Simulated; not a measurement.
# Thermal expansion of Cu

Copper (Cu), cubic, space group Fm3̄m (No. 225), a = 3.564 Å. Computed with PBEsol phonons in the quasi-harmonic approximation.

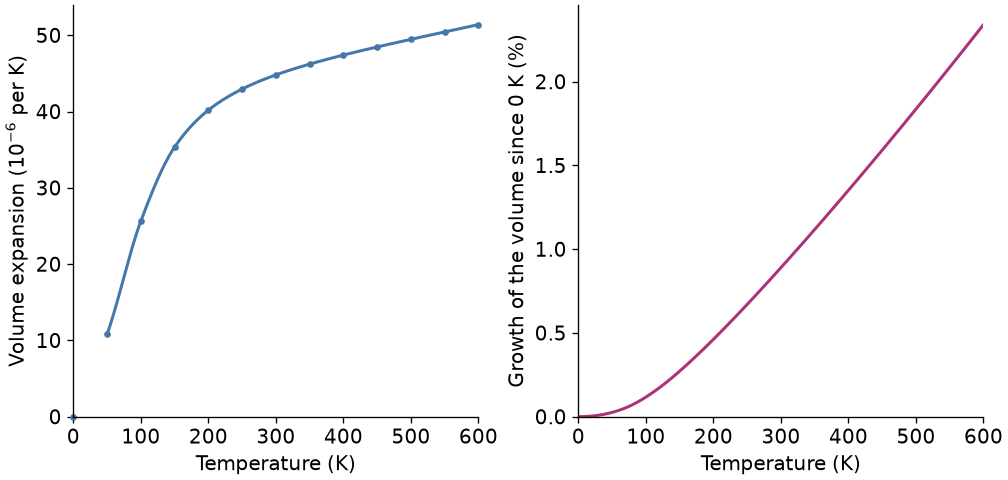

At 300 K the volume grows by 44.8 × 10⁻⁶ per kelvin, which is 14.9 × 10⁻⁶ for a length. From 0 to 600 K the volume grows by 2.34 % in all. These are quasi-harmonic values: phonons at several volumes, no other anharmonic effects.

Wall times in the study that this comes from, which may hold more runs than are used here (unnamed code, PBEsol, Cu, 1 atom), all on 8 threads of Arm Neoverse V2, shared host:

| run | k-mesh | cutoff | q-mesh | wall time |
| --- | --- | --- | --- | --- |
| SCF | 8×8×8 | 420 eV | – | 0.27 s |
| cell relaxation | 20×20×20 | 420 eV | – | 2.3 s |
| cell relaxation | 24×24×24 | 420 eV | – | 2.2 s |
| DFPT phonons and thermal expansion | 24×24×24 | 487.2 eV | 3×3×3 | 8.8 min |
